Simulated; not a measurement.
# Optical response of LiH

LiH in the cubic space group Fm3̄m, a = 4.074 Å. The response was computed with PBE, for independent particles, on a mesh of 12 × 12 × 12 k-points, with Gaussian lines of 0.25 eV full width.

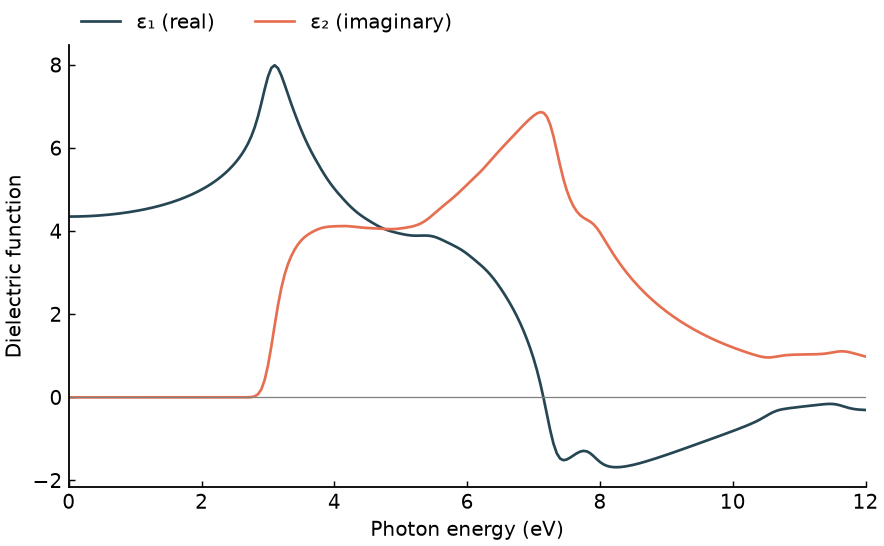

The curve of ε₁ starts from ε∞ = 4.35, which gives a refractive index of 2.09 for light well below the gap. ε₂ is largest at 7.1 eV, where it reaches 6.86. ε₁ turns negative at 7.1 eV. The smallest vertical gap on the mesh is 3.02 eV.

Small bumps, above all near the onset, can be left over from the k-mesh. The attraction between electron and hole is left out; it would move strength to lower energies. Local fields are left out too. The gap of PBE is as a rule too small: direct transitions that show just above it here may need more energy in the real crystal.

Measured cost: 1.6 s on 4 threads of Arm Neoverse V1, shared host (SCF and optical response, PBE, LiH, 2 atoms, k-mesh 9×9×9, cutoff 420 eV, dense mesh 12×12×12).
